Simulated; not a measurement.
**C: 7 runs along one coordinate**

System: C (P6₃/mmc, 4 atoms in the cell).
Method: Kohn-Sham DFT of a periodic cell, PBE, all-electron LAPW, scalar-relativistic, no spin polarisation.

The 7 runs differ only in the geometry, by an even scaling of the cell at fixed fractional positions. The structure derives from an entry of the Crystallography Open Database.

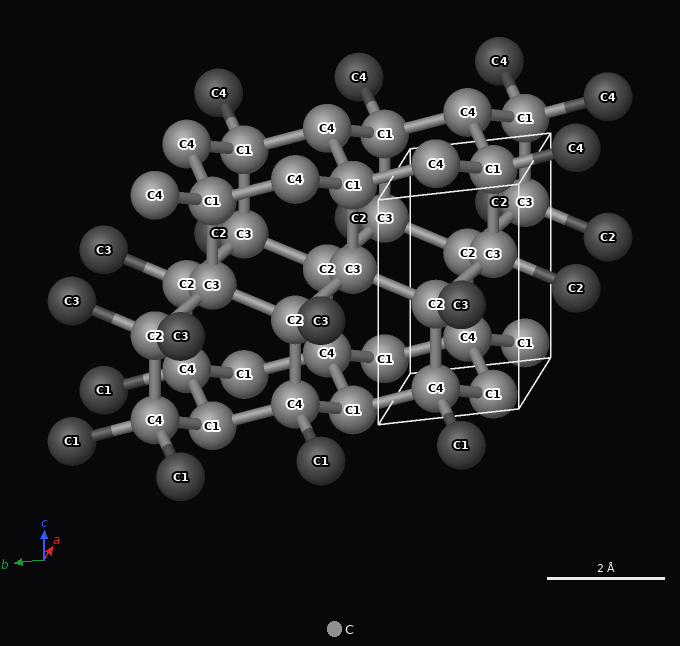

Figure 1. The structure of run 4 (ball-and-stick view of the cell of the calculation, repeated 2 × 3 × 1, seen at an oblique angle; neighbours outside the cell are drawn fainter; atoms are numbered from 1 in the order of the input).

**Input of run 4**
```yaml
crystal:
  lattice:
    - [2.5221, 0.0, 0.0]
    - [-1.26105, 2.1842026709, 0.0]
    - [0.0, 0.0, 4.1186]
  atoms:
    - { symbol: C, position: [0.6666666667, 0.3333333333, 0.9375] }
    - { symbol: C, position: [0.3333333333, 0.6666666667, 0.4375] }
    - { symbol: C, position: [0.6666666667, 0.3333333333, 0.5625] }
    - { symbol: C, position: [0.3333333333, 0.6666666667, 0.0625] }
kpoints:
  mp_grid: { grid: [12, 12, 7] }
scf:
  occupations: { method: fermi_dirac, width: 0.05 }
hamiltonian:
  xc: pbe
  pseudopotentials: { kind: all_electron, lapw: { basis_error: 0.001 } }
output:
  forces: true
  stress: true
  eigenvalues: true
```

Command:
```bash
dft run input.yaml --threads 2 --pin off --max-ram 5120MiB --backend cpu --events-out ev --progress --plain --runs-dir out
```

Lattice vectors (Å) and fractional positions of run 4:
```
   2.522100    0.000000    0.000000
  -1.261050    2.184203    0.000000
   0.000000    0.000000    4.118600
C   0.666667  0.333333  0.937500
C   0.333333  0.666667  0.437500
C   0.666667  0.333333  0.562500
C   0.333333  0.666667  0.062500
```

Run 2 differs from it as follows:
```diff
-    - [2.5221, 0.0, 0.0]
-    - [-1.26105, 2.1842026709, 0.0]
-    - [0.0, 0.0, 4.1186]
+    - [2.4880133891, 0.0, 0.0]
+    - [-1.2440066945, 2.1546827999, 0.0]
+    - [0.0, 0.0, 4.0629364197]
```

**Results, with one run withheld**

```tsv
run	volume per atom (Å³)	free energy per atom, from the lowest run given (meV)	pressure (GPa)	gap on the mesh (eV)
1	5.332	37.99	34.06	3.17
2	5.445	?	?	?
3	5.559	5.50	12.51	3.31
4	5.672	0.00	3.16	3.38
5	5.786	0.83	−5.36	3.44
6	5.899	7.41	−13.11	3.50
7	6.012	19.22	−20.17	3.56
```

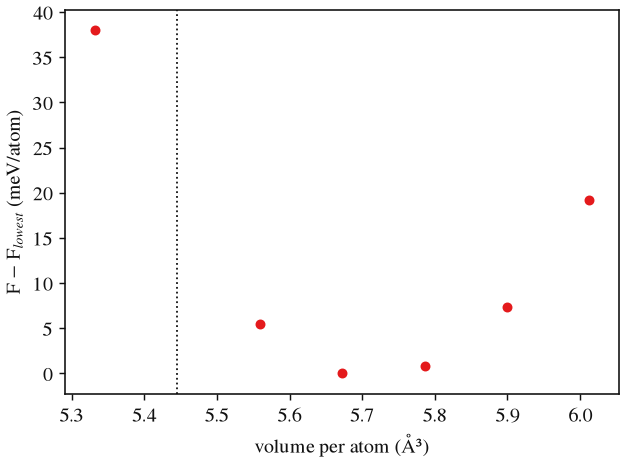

Figure 2. Free energy per atom of the runs given; the dotted line marks run 2.

What should run 2 give?

A cubic polynomial in V^(−2/3) (the Birch–Murnaghan form), fitted to the 6 runs given, misses them by at most 0.01 meV per atom. With x = V^(−2/3) − 0.31329 Å⁻², it reads F = −0.37741 + 137.86 x + 1.7823e+05 x² − 1.1856e+05 x³ (meV per atom). At run 2 it gives 18.01 meV per atom, and the run itself gives 17.93. The slope of the fit gives a pressure −dF/dV of 22.82 GPa there, and the run prints 22.78 GPa. The fit has its minimum at 5.713 Å³ per atom, where V d²F/dV² gives 435 GPa. Cell shape and fractional positions are held, so this is the stiffness under even scaling; the relaxed bulk modulus wasn't computed. The gap on the mesh goes, without turning, from 3.17 eV in run 1 to 3.56 eV in run 7; run 2 has 3.24 eV. These are gaps of this functional on this mesh, which can miss the band edges; they aren't the measured gap.

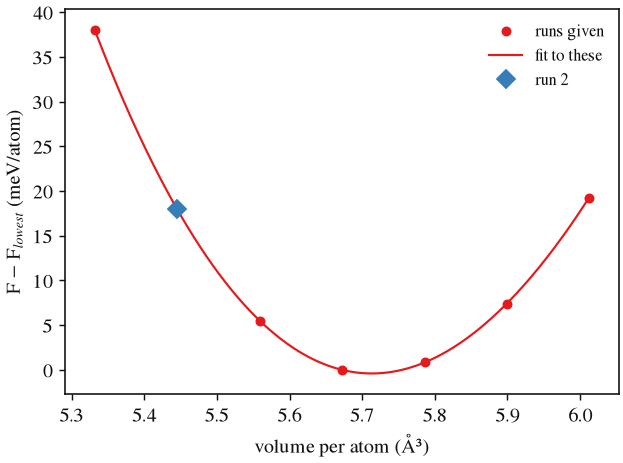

Figure 3. The fit and the withheld run.

**Output, shortened to warnings, some set-up lines, iterations and results (run 2)**
```
Basis set: ecut = 460.6622856228125 eV, 525 PW (Γ), exchange–correlation at level 2
Symmetry: 24 space group operations
k-points: 76 of 1008
Initial density: superposition of atomic densities (chi_scale 0.1, normalization cell)
[...]
SCF iter   1: F=—  HF=-4148.129087 eV  |F-HF|=—  |Δ(HF+E_count)|=         —  Δρ=1.45e-1  dr2=3.24e0  ethr=1.35e-2  ⟨swp⟩=2.1  Hψ=9109  notcnv=0
SCF iter   2: F=—  HF=-4146.888420 eV  |F-HF|=—  |Δ(HF+E_count)|=    1.24e0  Δρ=5.73e-2  dr2=4.74e-1  ethr=1.35e-2  ⟨swp⟩=3.0  Hψ=3245  notcnv=0
SCF iter   3: F=—  HF=-4146.739997 eV  |F-HF|=—  |Δ(HF+E_count)|=   1.48e-1  Δρ=4.34e-3  dr2=1.37e-3  ethr=5.74e-6  ⟨swp⟩=3.0  Hψ=6377  notcnv=0
SCF iter   4: F=—  HF=-4146.740867 eV  |F-HF|=—  |Δ(HF+E_count)|=         —  Δρ=3.06e-4  dr2=6.43e-6  ethr=5.70e-6  ⟨swp⟩=3.0  Hψ=2944  notcnv=0
SCF iter   5: F=-4146.740880 eV  HF=-4146.740880 eV  |F-HF|=1.26e-7  |Δ(HF+E_count)|=   1.29e-5  Δρ=2.89e-5  dr2=5.32e-8  ethr=2.68e-8  ⟨swp⟩=3.0  Hψ=3324  notcnv=0
SCF 1 converged in 5 iterations: F = -4146.740880 eV  dr2 = 5.32e-8
SCF converged after 5 iterations
Free energy (F): -4146.740880 eV
Harris-Foulkes:  -4146.740880 eV  (|F-HF|=1.26e-7)
Internal energy: -4146.740880 eV  (E = F + TS)
E sigma→0 (E₀):  -4146.740880 eV
Fermi energy:    16.325670 eV
--- Per-component energies (eV) ---
  E_band       = -1927.624608
  E_kinetic    = 4140.628893
  E_xc         = -592.966726
  E_electrostatic = -7694.403047  (all electrons and nuclei)
  E_smearing   = -0.000000  (= −TS)
  E_closure    = 0.000000  (closes the sum)
  E_atoms      = -4110.531295  (free atoms, spherical and without spin; not in F)
  Σ components = -4146.740880   (vs F -4146.740880, Δ=0.00e0)
  Basis errors (estimates in eV, not in F): energy 6.4e-4 per atom: plane waves 6.2e-4 (3.8e-4 summed), levels above the bands 2.2e-56, relativity 9.6e-9, radial functions 2.0e-5, core shells 0.0e0; eigenvalues (radial functions only) 1.7e-6; not estimated: angular momenta, meshes, grids; target …
--- Forces (eV/Å), atoms counted from 1 ---
  atom   1  C     -0.00000000     0.00000000    -0.04702603
  atom   2  C     -0.00000000    -0.00000000    -0.04702603
  atom   3  C     -0.00000000     0.00000000     0.04702603
  atom   4  C     -0.00000000    -0.00000000     0.04702603
  max |Σ_I F_I| component: 2.31e-17 eV/Å
--- Stress (GPa, compression-positive) ---
       13.541131       0.000000      -0.000000
        0.000000      13.541131      -0.000000
       -0.000000      -0.000000      41.245592
  P = ⅓ Tr σ = 22.7760 GPa (227.760 kbar)
```

Timing: 7 timed runs behind this (PBE single point; inputs of 4 atoms) needed 5.7 to 5.8 s of wall time each (median 5.7 s), on 2 threads of Arm Neoverse V2. The hosts were shared, so the times are rough. The program was a development build.
